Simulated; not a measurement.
# Run report: CsO, single-point calculation

System: CsO (Immm, 4 atoms in the cell).
Method: DFT LDA, scalar-relativistic, plane waves, PAW, no spin polarisation.

The structure derives from an entry of the Crystallography Open Database. It belongs to a series of runs on one base structure; here: strain +0.050 along x and y, +0.025 along z, atoms carried along. Figures and captions count atoms from 1; the log counts them from 0 in places.

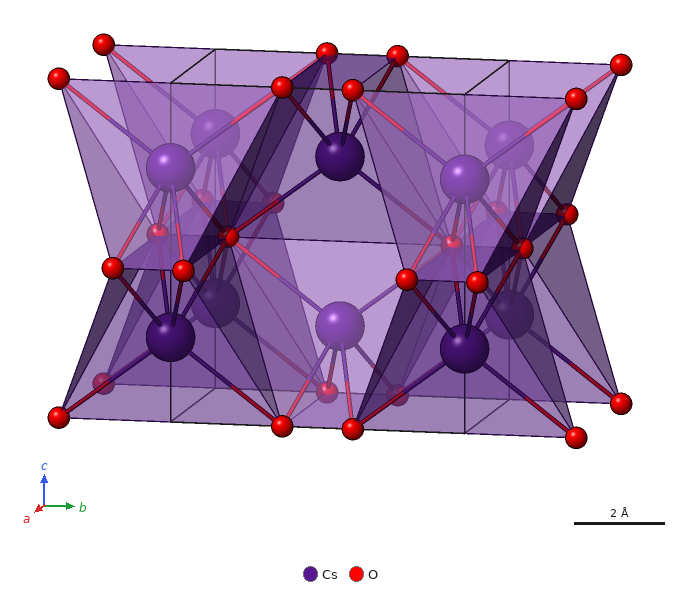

*The structure (polyhedral view of the cell 2 times as large as that of the calculation, set on its symmetry axes, seen slightly off an axis; polyhedra are completed across the faces of the cell). An atom can appear more than once, as a periodic image.*

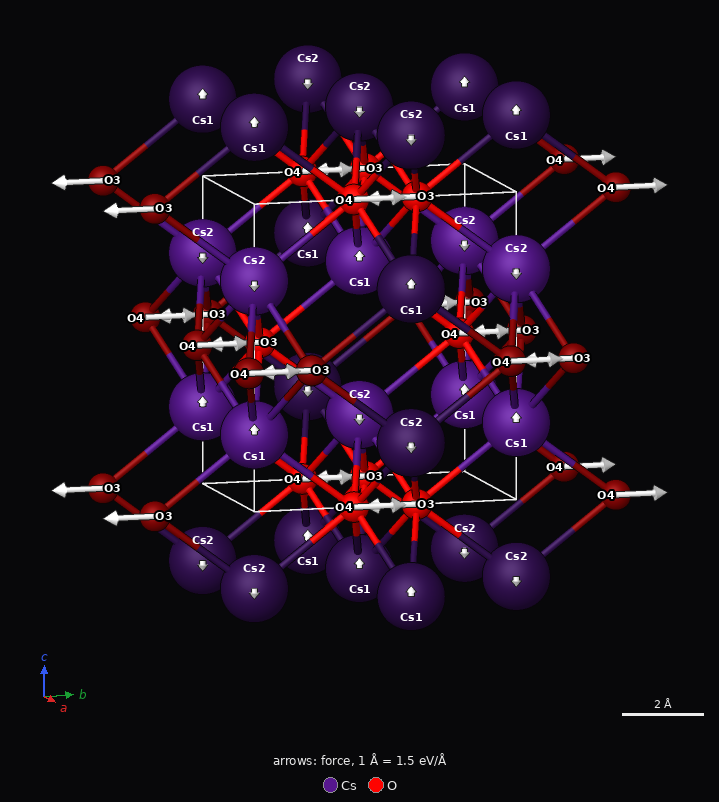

*Forces on the atoms as white arrows (ball-and-stick view of the cell 2 times as large as that of the calculation, set on its symmetry axes, seen slightly off an axis; neighbours outside the cell are drawn fainter; atoms are numbered from 1 in the order of the input).*

The largest act on O3, O4 (2.04 eV/Å). The geometry is not a stationary point of this energy.

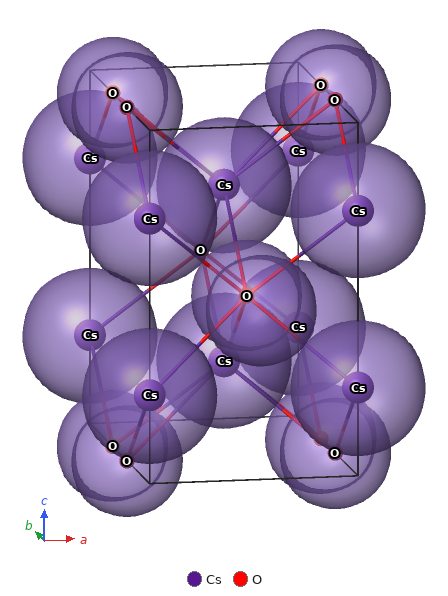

*Isosurface of the valence charge density (pseudo) at 0.15 e/Å³ (purple), seen slightly off an axis. Sticks mark near contacts. The outline is the cell set on symmetry axes.*

At this value the density breaks into separate islands; it holds about 85 % of the electrons treated as valence (semicore included). It is pinched off along the Cs–O (3.08 Å) and Cs–O (3.21 Å) contacts. On the grid the lowest density along these lines, outside the cores, is 0.11 e/Å³ (Cs–O, 3.08 Å) and 0.08 e/Å³ (Cs–O, 3.21 Å). Core electrons are frozen (PAW), so the fields are smoothed inside the atomic spheres.

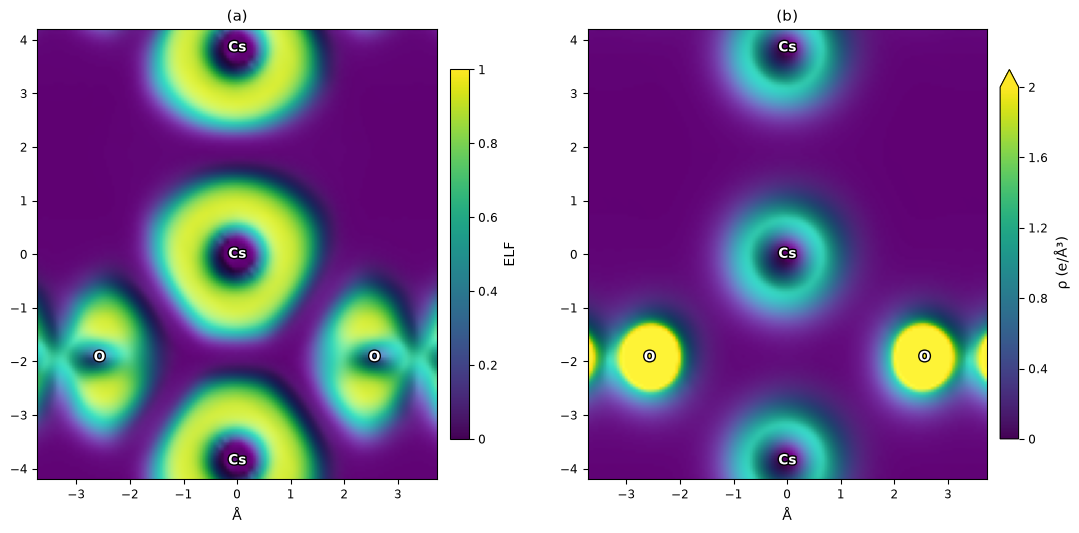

*(a) ELF; (b) valence charge density (pseudo) on the (100) plane of the conventional cell.*

Cs–O (3.21 Å): ρ at the midpoint is about 0.1 e/Å³, with its minimum of 0.08 e/Å³ about 1.8 Å from Cs; the ELF is about 0.10 at the midpoint, which marks a closed-shell, largely ionic contact. Away from the nuclei the density in this plane falls to 0.003 e/Å³ at its lowest. The strong features right at Cs lie inside the PAW spheres (semicore, d or f shells) and say nothing about bonding.

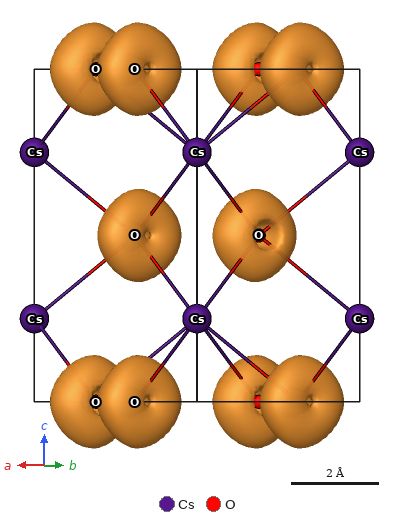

*Isosurface of the ELF at 0.7 (orange), seen along [110]. Core shells and regions of very low density are left out. Sticks mark near contacts. The outline is the cell set on symmetry axes.*

Profiles from the grid: Cs–O (3.08 Å): the ELF is about 0.10 at the midpoint, as expected for ionic bonding with no shared pair.

These pictures come from the run below.

Input
```yaml
crystal:
  lattice:
    - [-2.26905, 3.37575, 3.8524625]
    - [2.26905, -3.37575, 3.8524625]
    - [2.26905, 3.37575, -3.8524625]
  atoms:
    - { symbol: Cs, position: [0.25, 0.25, 0.0] }
    - { symbol: Cs, position: [0.75, 0.75, 0.0] }
    - { symbol: O, position: [0.62, 0.0, 0.62] }
    - { symbol: O, position: [0.38, 0.0, 0.38] }
basis:
  ecutwfc: 420
kpoints:
  mp_grid: { grid: [8, 8, 8] }
hamiltonian:
  xc: lda
scf:
  occupations: { method: gaussian, width: 0.05 }
output:
  forces: true
  stress: true
  eigenvalues: true
  write_density: true
  write_potential: true
  elf: true
  volumetric_format: npy
```

Command:
```bash
dft run input.yaml --threads 1 --pin off --max-ram 2560MiB --backend cpu --events-out ev --progress --plain --runs-dir out
```

Log
```
Engine: dft, x86_64-unknown-linux-gnu
Pseudopotentials: kind: paw
Pseudopotential: Cs, paw, valence charge 9, recommended cutoff 420 eV (normal), Cs.paw
Pseudopotential: O, paw, valence charge 6, recommended cutoff 420 eV (normal), O.paw
Functional definition: SPW92
  exchange = slater_x
  correlation = pw_c
Crystal: 4 atoms, lattice volume = 118.036 Å³
Basis set: ecut = 420 eV, 2305 PW (Γ)
Bands: 19, of which v1, the nominal top of the filled ones, is band 15 counted from 1 (14 counted from 0)
Symmetry: 8 space group operations
Space group: Immm (ITA 71), of the structure as read, at distance tolerance 4.9e-5 Å
k-points: 95 of 512
Non-local potential: Cs, projectors of the file, l = 0: 3, l = 1: 2, l = 2: 2, l = 3: 2
Non-local potential: O, projectors of the file, l = 0: 2, l = 1: 2, l = 2: 1
PAW form: soft (Blöchl's): semilocal exchange-correlation on the pseudo side does not see the compensation charge
PAW frozen core: Cs, regenerated for the run's functional, and the local potential with it (the file was generated under x = pbe(κ = 0.804, μ = 0.2195149727645171), c = pbe(β = 0.06672455060314922))
PAW frozen core: O, regenerated for the run's functional, and the local potential with it (the file was generated under x = pbe(κ = 0.804, μ = 0.2195149727645171), c = pbe(β = 0.06672455060314922))
PAW one-centre angular grid: Cs, 194 points (default); XC on 64 Gauss nodes
PAW one-centre angular grid: O, 110 points (default); XC on 64 Gauss nodes
Initial density: superposition of atomic densities (neutral atoms: chi_scale 0, normalization atom), corrected by the library's trained network
Initial wavefunctions: pseudopotential atomic-orbital guess
Functional: x = slater, c = lda
SCF iter   1: F=—  HF=-12119.208136 eV  |F-HF|=—  |Δ(HF+E_count)|=         —  Δρ=1.09e-2  dr2=1.45e-1  ethr=1.77e-3  ⟨swp⟩=6.2  Hψ=10439  notcnv=0
preconditioner: auto → none  [insulator: Δε(μ)=1.149 eV  Ē_g=9.583 eV  σ=0.050 eV  W_gap=1.00  n_scr=16 (ndim 8)  ℏωp=16.7 eV  f_vac=0.107  D(μ)=0.00/eV (n_scr^D=0)  ε∞_Penn≈4.1]
SCF iter   2: F=—  HF=-12119.204756 eV  |F-HF|=—  |Δ(HF+E_count)|=   3.38e-3  Δρ=1.02e-2  dr2=1.19e-1  ethr=4.82e-4  ⟨swp⟩=3.0  Hψ=4339  notcnv=0
SCF iter   3: F=—  HF=-12119.175622 eV  |F-HF|=—  |Δ(HF+E_count)|=   2.91e-2  Δρ=1.50e-3  dr2=1.55e-3  ethr=3.98e-4  ⟨swp⟩=2.2  Hψ=2674  notcnv=0
SCF iter   4: F=—  HF=-12119.175161 eV  |F-HF|=—  |Δ(HF+E_count)|=   4.61e-4  Δρ=2.85e-4  dr2=7.14e-5  ethr=5.16e-6  ⟨swp⟩=2.1  Hψ=3060  notcnv=0
SCF iter   5: F=—  HF=-12119.175147 eV  |F-HF|=—  |Δ(HF+E_count)|=   1.47e-5  Δρ=9.65e-5  dr2=4.79e-6  ethr=2.38e-7  ⟨swp⟩=2.1  Hψ=2894  notcnv=0
SCF iter   6: F=—  HF=-12119.175147 eV  |F-HF|=—  |Δ(HF+E_count)|=   1.56e-7  Δρ=1.55e-5  dr2=6.87e-7  ethr=1.60e-8  ⟨swp⟩=2.0  Hψ=3204  notcnv=0
SCF iter   7: F=-12119.175147 eV  HF=-12119.175147 eV  |F-HF|=2.58e-9  |Δ(HF+E_count)|=   2.49e-7  Δρ=4.20e-6  dr2=7.64e-9  ethr=3.33e-10  ⟨swp⟩=9.5  Hψ=14194  notcnv=0
SCF 1 converged in 7 iterations: F = -12119.175147 eV  dr2 = 7.64e-9
  greatest PAW one-centre occupation: 0.927 electrons in one spin orbital (limit 2), on the Cs atom at site 1 (counted from 0), in its partial waves of l = 0
SCF converged after 7 iterations
Free energy (F): -12119.175147 eV
Harris-Foulkes:  -12119.175147 eV  (|F-HF|=2.58e-9)
Internal energy: -12119.175147 eV  (E = F + TS)
E sigma→0 (E₀):  -12119.175147 eV
Fermi energy:    5.783796 eV
--- Per-component energies (eV) ---
  E_band       = -123.418633
  E_kinetic    = 625.211032
  E_local      = -1477.439298  (includes V_loc(G=0)·N_el)
  E_nonlocal   = 164.822101
  E_hartree    = 559.531836
  E_xc         = -489.623246
  E_vxc        = -438.407048  (∫ρ·V_xc dr)
  E_paw        = -10097.289641  (= ΣΔE_a)
  E_vpaw       = -116.672994  (= ΣTr[D̂ρ^β])
  E_aug_tail   = 0.004640  (compensation charges beyond the density's cutoff)
  E_ewald      = -1405.127525
  E_core_change = 0.734955  (= ΣΔE_core)
  E_smearing   = -0.000000  (= −TS)
  E_closure    = -0.000000  (closes the sum)
  Σ components = -12119.175147   (vs F -12119.175147, Δ=0.00e0)
--- Forces (eV/Å), atoms counted from 1 ---
  atom   1  Cs     0.00000000     0.00000000     0.42513486
  atom   2  Cs     0.00000000     0.00000000    -0.42513486
  atom   3  O      0.00000000    -2.04140801     0.00000000
  atom   4  O      0.00000000     2.04140801     0.00000000
  max |Σ_I F_I| component: 5.55e-17 eV/Å
--- Stress (GPa, compression-positive) ---
       -4.799892       0.000000       0.000000
        0.000000      -8.426507       0.000000
        0.000000       0.000000      -4.732612
  P = ⅓ Tr σ = -5.9863 GPa (-59.863 kbar)
--- Band table (eV; the first three rows and the last of 95) ---
  k-point 0: bands = ["-16.7783", "-16.4150", "-13.4655", "-9.0322", "-3.9095", "-3.8957", "-3.2552", "-3.1007", "-2.8961", "-2.8553", "0.4864", "2.0143", "2.0490", "4.5637", "5.0911", "6.6726", "6.8666", "8.2059", "9.3957"]
  k-point 1: bands = ["-16.7555", "-16.4231", "-13.4825", "-9.0316", "-3.9419", "-3.8246", "-3.3025", "-3.1716", "-2.9404", "-2.8616", "0.4965", "2.0253", "2.1195", "4.5585", "5.0262", "6.7046", "7.3479", "8.3660", "9.5336"]
  k-point 2: bands = ["-16.6990", "-16.4425", "-13.5252", "-9.0303", "-4.0136", "-3.7769", "-3.4570", "-3.2541", "-3.0121", "-2.7857", "0.5229", "2.0766", "2.2603", "4.5562", "4.8433", "6.9814", "8.0964", "8.7507", "8.9464"]
  k-point 94: bands = ["-16.5746", "-16.5707", "-13.5649", "-9.1175", "-4.0418", "-3.8168", "-3.5747", "-2.8519", "-2.7006", "-2.6414", "0.5620", "1.8753", "2.2977", "4.6714", "4.7919", "7.2792", "7.6921", "8.7110", "8.9387"]
```

Summary

- outcome: converged
- space group (tolerance 0.01 Å): Immm (71)
- electrons treated: 30
- free energy: −12119.1751 eV
- Fermi energy: 5.784 eV
- gap on the k-point mesh: 1.39 eV
- pressure: −5.99 GPa
- largest force (length of the vector): 2.041 eV/Å
- hardware: 1 thread of Oxide Virtual Turin-like (Zen 5), 32 GiB of memory available, shared host
- wall time: 8.2 s
- peak memory: 0.49 GiB
